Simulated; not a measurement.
# Capture of an electron: V_O in YPO₄

An O vacancy (V_O) in YPO₄ (I4₁/amd), in a supercell of 96 atoms. It takes up an electron and goes from charge +1 to 0, without light: the energy goes into the lattice (LDA curves).

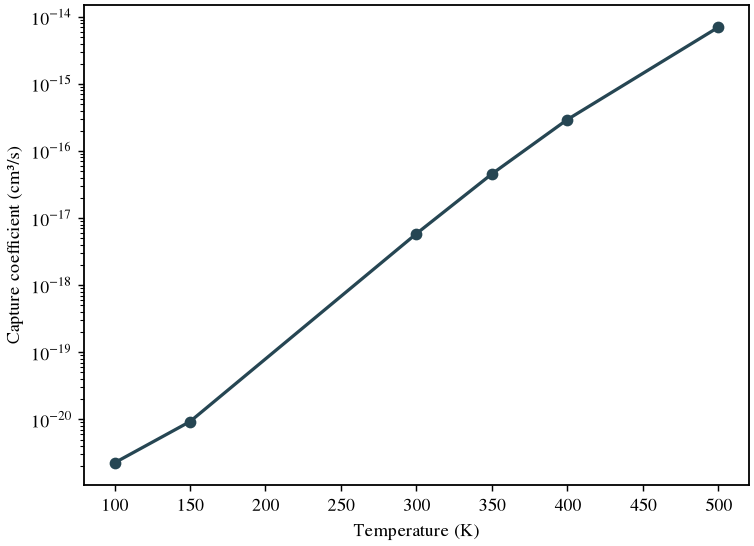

At 300 K the coefficient is 5.9 × 10⁻¹⁸ cm³/s. With 1 × 10¹⁷ such defects per cm³ a free electron would last about 1.7 s if nothing else caught it; capture with light isn't counted. From 100 to 500 K it changes by a factor of 3.1 × 10⁶, upwards, as is usual for capture by vibrations. The rate allows for one effective coordinate of the defect and for a long-range polar vibration of the host, which can carry much of it. In LDA each capture sets 4.73 eV free, which goes into vibrations; as the gap is too small there, the true figure may well be larger. Such rates depend exponentially on the curves, so errors of a power of ten or more are common, and a semilocal functional misplaces the level.

Values given without a source come from calculations.

Wall times in the study that this comes from, which may hold more runs than are used here, all on 4 threads of Intel Xeon Platinum 8259CL at 2.50GHz (Skylake/Cascade Lake), shared host:

| run | level | formula | atoms | charge | k-mesh | cutoff | runs | wall time |
| --- | --- | --- | --- | --- | --- | --- | --- | --- |
| relaxation of atoms | LDA, spin-polarised | Y16P16O63 | 95 | +1 | 1×1×1 | 420 eV | 1 | 2.8 min |
| relaxation of atoms | LDA | Y16P16O63 | 95 | 0 | 1×1×1 | 420 eV | 1 | 88 s |
| relaxation of atoms | LDA | YPO4 | 12 | 0 | 2×2×2 | 420 eV | 1 | 2.1 s |
| SCF and fields at the nuclei | LDA, spin-polarised | Y16P16O63 | 95 | +1 | 1×1×1 | 420 eV | 1 | 79 s |
| SCF | LDA | Y16P16O63 | 95 | 0 | 1×1×1 | 420 eV | 2 | 24 to 29 s each |
| SCF and bands | LDA | YPO4 | 12 | 0 | 2×2×2 | 420 eV | 1 | 17 s |
| SCF, from a saved state | LDA, spin-polarised | Y16P16O63 | 95 | +1 | 1×1×1 | 420 eV | 9 | 21 to 62 s each |
| SCF, from a saved state | LDA | Y16P16O63 | 95 | 0 | 1×1×1 | 420 eV | 9 | 17 to 23 s each |
| SCF | LDA | Y16P16O63 | 95 | 0 | 1×1×1 | 820 eV | 1 | 52 s |
| SCF, from a saved state | LDA | Y16P16O63 | 95 | 0 | 1×1×1 | 820 eV | 4 | 38 to 48 s each |
| SCF and bands | LDA | YPO4 | 12 | 0 | 6×6×6 | 420 eV | 1 | 14 s |
| SCF and states at listed k-points, from a saved state | LDA | YPO4 | 12 | 0 | 6×6×6 | 420 eV | 1 | 3.4 s |
| capture-carriers (post-processing) | LDA | Y16P16O63 | 95 | 0 | – | – | 1 | 0.95 s |

Each time is that of one step. Some steps read the files of earlier runs, which need not all be listed here.
